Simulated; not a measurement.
**Cs4TlSbCl12: the cell at several levels of theory**

How does the equilibrium cell of Cs4TlSbCl12, database structure depend on the functional? It is relaxed with PBE and r2SCAN.

Program: an electronic-structure code. PAW datasets, plane waves, zero pressure. Calculated at 0 K for a non-magnetic cell.

**1. The cell**

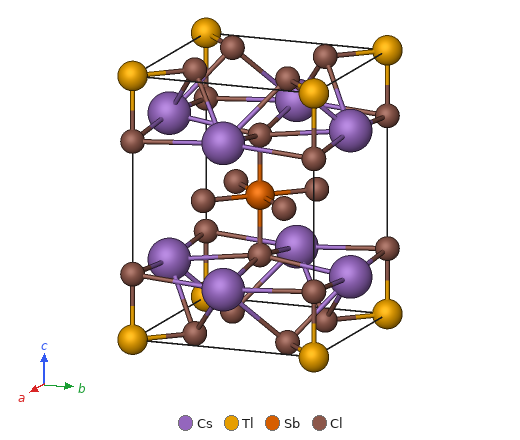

The structure, slightly off an axis: caesium purple, thallium amber, antimony orange, chlorine brown.

Structure file:

Space group P4/mmm (No. 123). a = 7.657 Å, b = 7.657 Å, c = 10.630 Å, α = 90.00°, β = 90.00°, γ = 90.00°
```
atom  site  symmetry       x       y       z
  Cs    4i      2mm.  0.5000  0.0000  0.7774
  Tl    1a     4/mmm  0.0000  0.0000  0.0000
  Sb    1d     4/mmm  0.5000  0.5000  0.5000
  Cl    2g       4mm  0.0000  0.0000  0.7519
  Cl    2h       4mm  0.5000  0.5000  0.2727
  Cl    4k      m.2m  0.7232  0.7232  0.5000
  Cl    4j      m.2m  0.2439  0.2439  0.0000
```

**2. PBE: cell and atoms**

Contents of input.yaml:

```yaml
crystal:
  lattice:
    - [7.656855, 0.0, 0.0]
    - [0.0, 7.656855, 0.0]
    - [0.0, 0.0, 10.629574]
  atoms:
    - { symbol: Cs, position: [0.5, 0.0, 0.777401] }
    - { symbol: Cs, position: [0.0, 0.5, 0.222599] }
    - { symbol: Cs, position: [0.5, 0.0, 0.222599] }
    - { symbol: Cs, position: [0.0, 0.5, 0.777401] }
    - { symbol: Tl, position: [0.0, 0.0, 0.0] }
    - { symbol: Sb, position: [0.5, 0.5, 0.5] }
    - { symbol: Cl, position: [0.0, 0.0, 0.751868] }
    - { symbol: Cl, position: [0.5, 0.5, 0.272723] }
    - { symbol: Cl, position: [0.723181, 0.723181, 0.5] }
    - { symbol: Cl, position: [0.24394, 0.24394, 0.0] }
    - { symbol: Cl, position: [0.723181, 0.276819, 0.5] }
    - { symbol: Cl, position: [0.24394, 0.75606, 0.0] }
    - { symbol: Cl, position: [0.0, 0.0, 0.248132] }
    - { symbol: Cl, position: [0.5, 0.5, 0.727277] }
    - { symbol: Cl, position: [0.276819, 0.276819, 0.5] }
    - { symbol: Cl, position: [0.75606, 0.75606, 0.0] }
    - { symbol: Cl, position: [0.276819, 0.723181, 0.5] }
    - { symbol: Cl, position: [0.75606, 0.24394, 0.0] }
kpoints:
  mp_grid: { grid: [4, 4, 2] }
hamiltonian:
  xc: pbe
scf:
  occupations: { method: fermi_dirac, width: 0.02 }
relax:
  f_tol: 0.005
  cell: {}
```

Log:

```text
Engine: dft, x86_64-unknown-linux-gnu
Pseudopotentials: kind: paw
Pseudopotential: Cs, paw, valence charge 9, recommended cutoff 420 eV (normal), Cs.paw
Pseudopotential: Tl, paw, valence charge 13, recommended cutoff 420 eV (normal), Tl.paw
Pseudopotential: Sb, paw, valence charge 15, recommended cutoff 420 eV (normal), Sb.paw
Pseudopotential: Cl, paw, valence charge 7, recommended cutoff 420 eV (normal), Cl.paw
Functional definition: PBE
  parameter kappa = 0.804
  parameter beta = 0.06672455060314922
  exchange = pbe_x(kappa = kappa, mu = beta*pi^2/3)
  correlation = pbe_c(beta = beta)
Crystal: 18 atoms, lattice volume = 623.185 Å³
Basis set: ecut = 420 eV, 12183 PW (Γ), exchange–correlation on 108×108×144 points (8 copies of the dense FFT grid, shifted against one another)
Bands: 92, of which v1, the nominal top of the filled ones, is band 74 counted from 1 (73 counted from 0)
Symmetry: 16 space group operations
Space group: P4/mmm (ITA 123), of the structure as read, at distance tolerance 8.5e-5 Å
k-points: 12 of 32
Non-local potential: Cs, projectors of the file, l = 0: 3, l = 1: 2, l = 2: 2, l = 3: 2
Non-local potential: Tl, projectors of the file, l = 0: 2, l = 1: 2, l = 2: 2, l = 3: 1
Non-local potential: Sb, projectors of the file, l = 0: 2, l = 1: 2, l = 2: 2, l = 3: 2
Non-local potential: Cl, projectors of the file, l = 0: 2, l = 1: 2, l = 2: 2
PAW form: soft (Blöchl's): semilocal exchange-correlation on the pseudo side does not see the compensation charge
PAW one-centre angular grid: Cs, 194 points (default); XC on 64 Gauss nodes
PAW one-centre angular grid: Tl, 590 points (default); XC on 64 Gauss nodes
PAW one-centre angular grid: Sb, 590 points (default); XC on 64 Gauss nodes
PAW one-centre angular grid: Cl, 110 points (default); XC on 64 Gauss nodes
Initial density: superposition of atomic densities (neutral atoms: chi_scale 0, normalization atom), corrected by the library's trained network
Initial wavefunctions: pseudopotential atomic-orbital guess
Functional: x = pbe(κ = 0.804, μ = 0.2195149727645171), c = pbe(β = 0.06672455060314922)
SCF iter   1: F=—  HF=-53589.978977 eV  |F-HF|=—  |Δ(HF+E_count)|=         —  Δρ=1.98e-3  dr2=1.51e-1  ethr=1.77e-3  ⟨swp⟩=8.5  Hψ=5485  notcnv=0  defer=59
preconditioner: auto → Resta (q_TF=auto, 2.147 Å⁻¹)  ε∞=3.1  [insulator: Δε(μ)=1.418 eV  Ē_g=11.601 eV  σ=0.020 eV  W_gap=1.00  n_scr=106 (ndim 8)  ℏωp=17.0 eV  f_vac=0.080  D(μ)=0.00/eV (n_scr^D=0)  ε∞_Penn≈3.1]
SCF iter   2: F=—  HF=-53589.935048 eV  |F-HF|=—  |Δ(HF+E_count)|=   4.39e-2  Δρ=1.02e-3  dr2=4.06e-2  ethr=1.02e-4  ⟨swp⟩=3.0  Hψ=1811  notcnv=0  defer=154
SCF iter   3: F=—  HF=-53589.917046 eV  |F-HF|=—  |Δ(HF+E_count)|=   1.80e-2  Δρ=5.11e-4  dr2=5.32e-3  ethr=2.74e-5  ⟨swp⟩=3.2  Hψ=1766  notcnv=0  defer=154
SCF iter   4: F=—  HF=-53589.915648 eV  |F-HF|=—  |Δ(HF+E_count)|=   1.40e-3  Δρ=2.31e-4  dr2=7.34e-4  ethr=3.59e-6  ⟨swp⟩=2.2  Hψ=1829  notcnv=0  defer=154
SCF iter   5: F=—  HF=-53589.915460 eV  |F-HF|=—  |Δ(HF+E_count)|=   1.88e-4  Δρ=8.30e-5  dr2=6.04e-5  ethr=4.96e-7  ⟨swp⟩=2.0  Hψ=1744  notcnv=0  defer=154
SCF iter   6: F=—  HF=-53589.916325 eV  |F-HF|=—  |Δ(HF+E_count)|=   8.65e-4  Δρ=2.74e-5  dr2=9.62e-6  ethr=4.08e-8  ⟨swp⟩=2.0  Hψ=1710  notcnv=0  defer=154
SCF iter   7: F=—  HF=-53589.916328 eV  |F-HF|=—  |Δ(HF+E_count)|=   3.06e-6  Δρ=7.14e-6  dr2=4.05e-7  ethr=6.50e-9  ⟨swp⟩=2.0  Hψ=1352  notcnv=0  defer=154
SCF iter   8: F=-53589.916329 eV  HF=-53589.916329 eV  |F-HF|=5.24e-8  |Δ(HF+E_count)|=   5.17e-7  Δρ=2.19e-6  dr2=5.12e-8  ethr=6.76e-11  ⟨swp⟩=4.9  Hψ=4040  notcnv=0
SCF 1 converged in 8 iterations: F = -53589.916329 eV  dr2 = 5.12e-8
relax step   1: F+E_penalty+E_count = -53589.91632899 eV  Δ(F+E_penalty+E_count) = +0.000e0 eV  max|allowed force component| = 3.546e-2 eV/Å  Δτ_max = 0.0000 Å  P = +0.204 GPa  Ω = 623.185 Å³  (8 SCF iters, dr2 threshold 1.00e-7 eV, accepted)
[... from here on, the SCF cycles and remarks between the steps are left out ...]
relax step   2: F+E_penalty+E_count = -53589.92246487 eV  Δ(F+E_penalty+E_count) = -6.136e-3 eV  max|allowed force component| = 2.560e-2 eV/Å  Δτ_max = 0.0129 Å  P = +0.078 GPa  Ω = 627.808 Å³  energy of the carried Pulay correction = -2.467e-4 eV  (6 SCF iters, dr2 threshold 1.75e-7 eV, accepted)
relax step   3: F+E_penalty+E_count = -53589.92997247 eV  Δ(F+E_penalty+E_count) = -7.508e-3 eV  max|allowed force component| = 1.963e-2 eV/Å  Δτ_max = 0.0408 Å  P = -0.005 GPa  Ω = 638.745 Å³  energy of the carried Pulay correction = -8.230e-4 eV  (7 SCF iters, dr2 threshold 6.08e-8 eV, accepted)
relax step   4: F+E_penalty+E_count = -53589.93116793 eV  Δ(F+E_penalty+E_count) = -1.195e-3 eV  max|allowed force component| = 1.566e-2 eV/Å  Δτ_max = 0.0265 Å  P = -0.063 GPa  Ω = 644.177 Å³  energy of the carried Pulay correction = -1.106e-3 eV  (7 SCF iters, dr2 threshold 2.41e-8 eV, accepted)
relax step   5: F+E_penalty+E_count = -53589.93201738 eV  Δ(F+E_penalty+E_count) = -8.494e-4 eV  max|allowed force component| = 1.068e-2 eV/Å  Δτ_max = 0.0217 Å  P = -0.010 GPa  Ω = 644.147 Å³  energy of the carried Pulay correction = -1.104e-3 eV  (7 SCF iters, dr2 threshold 1.91e-8 eV, accepted)
relax step   6: F+E_penalty+E_count = -53589.93252499 eV  Δ(F+E_penalty+E_count) = -5.076e-4 eV  max|allowed force component| = 7.676e-3 eV/Å  Δτ_max = 0.0089 Å  P = -0.002 GPa  Ω = 642.240 Å³  energy of the carried Pulay correction = -1.005e-3 eV  (7 SCF iters, dr2 threshold 7.13e-9 eV, accepted)
relax step   7: F+E_penalty+E_count = -53589.93258803 eV  Δ(F+E_penalty+E_count) = -6.304e-5 eV  max|allowed force component| = 2.844e-3 eV/Å  Δτ_max = 0.0017 Å  P = +0.001 GPa  Ω = 642.094 Å³  energy of the carried Pulay correction = -9.975e-4 eV  (6 SCF iters, dr2 threshold 3.68e-9 eV, accepted)
relax step   8: F+E_penalty+E_count = -53589.93365431 eV  Δ(F+E_penalty+E_count) = -1.066e-3 eV  max|allowed force component| = 2.643e-3 eV/Å  Δτ_max = 0.0000 Å  P = +0.001 GPa  Ω = 642.094 Å³  stress off target by 5.63e-3 GPa  SCF on the basis re-selected at this cell (its energy is not comparable with the rows above)  (5 SCF iters)
basis re-selected at this cell: Δ(F+E_penalty+E_count) = -1.066e-3 eV, ΔP = +0.000 GPa vs the last step (what re-selecting the basis moved, of the pressure what is left beyond the Pulay correction that the steps carried, after the strain that the cell walked since its last selection, with what the two solves' SCF thresholds leave and, on support functions, any second-order correction that the steps lacked; it is no measure of the basis error at this ecutwfc). The dense FFT grid was sized anew with the basis: this SCF ran on 54×54×75 points, the steps before it on 54×54×72, so part of this shift can come from that change (see relax.cell in the input reference). This SCF's stress stands 5.63e-3 GPa from its target on what of the cell is left free (relax.cell.stress_tol is 5.00e-2 GPa) and its largest allowed force component is 2.64e-3 eV/Å (relax.f_tol is 5.00e-3 eV/Å): within both
SCF converged after 5 iterations
Free energy (F): -53589.933654 eV
Harris-Foulkes:  -53589.933654 eV  (|F-HF|=2.18e-11)
Internal energy: -53589.933654 eV  (E = F + TS)
E sigma→0 (E₀):  -53589.933654 eV
Fermi energy:    2.119506 eV
--- Per-component energies (eV) ---
  E_band       = -912.248548
  E_kinetic    = 3043.982042
  E_local      = -9132.250254  (includes V_loc(G=0)·N_el)
  E_nonlocal   = 1148.755182
  E_hartree    = 3531.959270
  E_xc         = -2346.468584
  E_vxc        = -2201.667530  (∫ρ·V_xc dr)
  E_paw        = -42931.751673  (= ΣΔE_a)
  E_vpaw       = -834.987658  (= ΣTr[D̂ρ^β])
  E_aug_tail   = 0.001117  (compensation charges beyond the density's cutoff)
  E_ewald      = -6904.160754
  E_smearing   = -0.000000  (= −TS)
  E_closure    = -0.000000  (closes the sum)
  Σ components = -53589.933654   (vs F -53589.933654, Δ=0.00e0)
--- Forces (eV/Å), atoms counted from 1 ---
  atom   1  Cs     0.00000000     0.00000000    -0.00013684
  atom   2  Cs     0.00000000     0.00000000     0.00013684
  atom   3  Cs     0.00000000     0.00000000     0.00013684
  atom   4  Cs     0.00000000     0.00000000    -0.00013684
  atom   5  Tl     0.00000000     0.00000000     0.00000000
  atom   6  Sb     0.00000000     0.00000000     0.00000000
  atom   7  Cl     0.00000000     0.00000000    -0.00010083
  atom   8  Cl     0.00000000     0.00000000    -0.00264256
  atom   9  Cl    -0.00035031    -0.00035031     0.00000000
  atom  10  Cl    -0.00042448    -0.00042448     0.00000000
  atom  11  Cl    -0.00035031     0.00035031     0.00000000
  atom  12  Cl    -0.00042448     0.00042448     0.00000000
  atom  13  Cl     0.00000000     0.00000000     0.00010083
  atom  14  Cl     0.00000000     0.00000000     0.00264256
  atom  15  Cl     0.00035031     0.00035031     0.00000000
  atom  16  Cl     0.00042448     0.00042448     0.00000000
  atom  17  Cl     0.00035031    -0.00035031     0.00000000
  atom  18  Cl     0.00042448    -0.00042448     0.00000000
  max |Σ_I F_I| component: 5.42e-18 eV/Å
--- Stress (GPa, compression-positive) ---
       -0.001431       0.000000       0.000000
        0.000000      -0.001431       0.000000
        0.000000       0.000000       0.005631
  P = ⅓ Tr σ = 0.0009 GPa (0.009 kbar)
--- Band table (eV; the first three rows and the last of 12) ---
  k-point 0: bands = ["-28.3157", "-28.3114", "-28.2585", "-28.2585", "-28.2537", "-17.6686", "-17.6599", "-17.6588", "-17.6525", "-13.8436", "-12.7396", "-12.6894", "-12.6894", "-12.2998", "-12.2315", "-11.3388", "-11.0427", "-10.9970", "-10.9942", "-10.9942", "-10.8488", "-7.7399", "-7.7319", "-7.7319", "-7.6039", "-7.6006", "-7.1051", "-4.6496", "-4.5923", "-4.5923", "-4.5387", "-4.5387", "-4.4978", "-4.4909", "-4.4821", "-4.4821", "-4.4521", "-4.4521", "-4.4304", "-3.0654", "-3.0264", "-3.0264", "-3.0238", "-1.1701", "-1.0170", "-1.0170", "-0.7989", "-0.5626", "-0.2952", "-0.2952", "-0.2704", "-0.1636", "-0.1636", "-0.1411", "-0.1213", "-0.0677", "-0.0677", "0.3290", "0.3290", "0.4699", "0.5306", "0.8091", "0.8091", "0.9696", "1.0704", "1.0704", "1.0964", "1.3244", "1.3358", "1.3358", "1.4254", "1.4254", "1.5266", "1.6467", "2.5751", "4.1828", "6.5425", "6.5528", "6.5528", "6.9534", "7.7724", "7.8338", "8.3594", "8.3594", "8.3825", "8.4509", "8.5969", "8.7670", "8.8678", "8.9272", "8.9272", "9.0516"]
[... 3 lines left out ...]
--- Relaxed structure (7 steps of the walk, 7 accepted, 1 SCFs on fresh bases) ---
  F+E_penalty+E_count = -53589.93365431 eV   max|allowed force component| = 2.643e-3 eV/Å   (the final SCF, on the basis selected at the relaxed cell)
  cell:  # Å, volume = 642.0937 Å³
    - [7.649510972983561, -3.45288411057059e-34, 0.0]
    - [-3.45288411057059e-34, 7.649510972983561, 0.0]
    - [0.0, 0.0, 10.973143832860568]
  atoms:
    - { symbol: Cs, position: [0.5, 1.5733210052161748e-21, 0.7838774651021911] }
    - { symbol: Cs, position: [-4.7199630156488046e-21, 0.5, 0.21612253489780894] }
    - { symbol: Cs, position: [0.5, 1.5733210052162e-21, 0.21612253489780894] }
    - { symbol: Cs, position: [-4.719963015648817e-21, 0.5, 0.7838774651021911] }
    - { symbol: Tl, position: [-4.719963015647987e-21, 1.573321005216137e-21, -1.8416422481997916e-20] }
    - { symbol: Sb, position: [0.5, 0.5, 0.5] }
    - { symbol: Cl, position: [-4.719963015648207e-21, 1.5733210052161308e-21, 0.7591561092143944] }
    - { symbol: Cl, position: [0.5, 0.5, 0.27900614438710303] }
    - { symbol: Cl, position: [0.7234555810001625, 0.7234555810001625, 0.5] }
    - { symbol: Cl, position: [0.24440048061764888, 0.24440048061764888, -1.8416422481997916e-20] }
    - { symbol: Cl, position: [0.7234555810001625, 0.2765444189998373, 0.5] }
    - { symbol: Cl, position: [0.24440048061764888, 0.755599519382351, -1.8416422481997916e-20] }
    - { symbol: Cl, position: [-4.7199630156481696e-21, 1.573321005216156e-21, 0.2408438907856056] }
    - { symbol: Cl, position: [0.5, 0.5, 0.720993855612897] }
    - { symbol: Cl, position: [0.2765444189998373, 0.2765444189998373, 0.5] }
    - { symbol: Cl, position: [0.755599519382351, 0.755599519382351, -1.8416422481997916e-20] }
    - { symbol: Cl, position: [0.2765444189998373, 0.7234555810001625, 0.5] }
    - { symbol: Cl, position: [0.755599519382351, 0.24440048061764888, -1.8416422481997916e-20] }
```

Wall time 10 s (1 × NVIDIA H100 80GB HBM3 with 4 threads of AMD EPYC 7R13 (Zen 3), shared host); peak host memory 1.5 GiB.

Ionic steps:

| step | energy change (meV/atom) | largest force (eV/Å) | pressure (GPa) | volume (Å³/atom) |
| --- | --- | --- | --- | --- |
| 1 | 0.0 | 0.0355 | 0.20 | 34.621 |
| 2 | -0.3 | 0.0256 | 0.08 | 34.878 |
| 3 | -0.8 | 0.0196 | 0.00 | 35.486 |
| 4 | -0.8 | 0.0157 | -0.06 | 35.788 |
| 5 | -0.9 | 0.0107 | -0.01 | 35.786 |
| 6 | -0.9 | 0.0077 | 0.00 | 35.680 |
| 7 | -0.9 | 0.0028 | 0.00 | 35.672 |
| 8 | -1.0 | 0.0026 | 0.00 | 35.672 |

Step 8 solves the same cell on a plane-wave basis chosen anew, so the energy can jump there without a move.

The table lists every geometry solved, with passes on a fresh basis, whose energies don't compare exactly with the rows above.

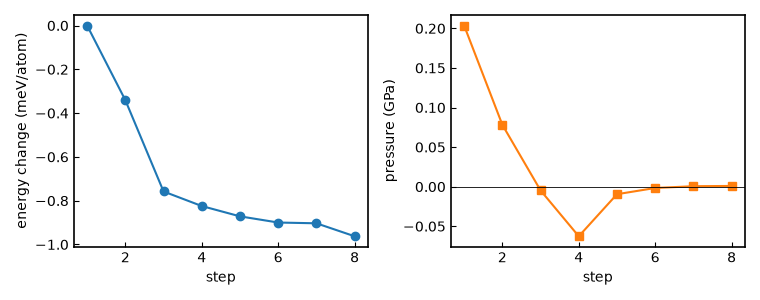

How energy and pressure fell into place.

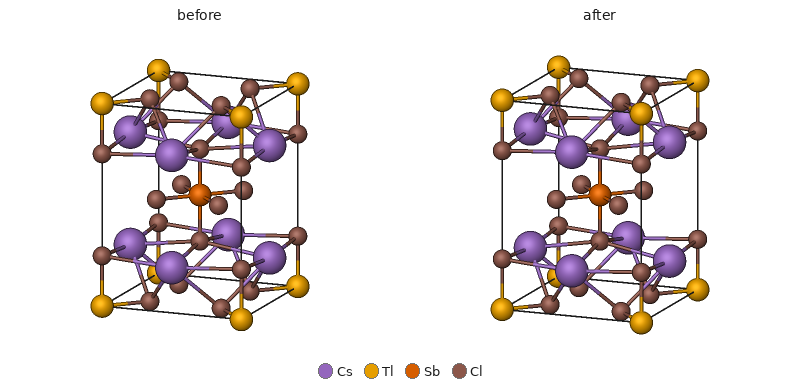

The cell before (left) and after (right), drawn at the same scale.

```
                       before   after   change
                a (Å)   7.657   7.650  -0.10 %
                c (Å)  10.630  10.973  +3.23 %
     volume (Å³/atom)  34.621  35.672  +3.03 %
shortest distance (Å)   2.416   2.417  +0.06 %
          space group  P4/mmm  P4/mmm     same
```

(Part 1 of 2 ends here.)
